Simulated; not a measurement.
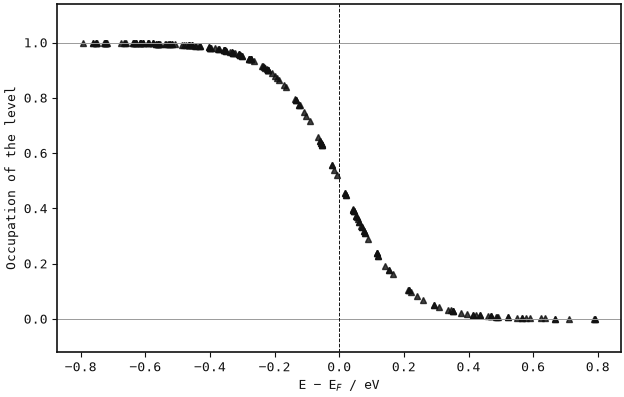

Occupations of the one-electron levels of the k mesh against their energy, from a run on Nb3Cr, space group Fm-3m (No. 225), 8 atoms in the cell, with the program.

Name the smearing function and its width.

Answer. Fermi-Dirac smearing with a width of 0.1 eV. The occupations stay between 0 and 1 and have long exponential tails; the slope at the Fermi level is 1/(4 × width).

Timing: the run behind this (8 atoms in its input) took 15 s of wall time on one thread of Arm Neoverse V1. The host was shared, and the program was a development build.
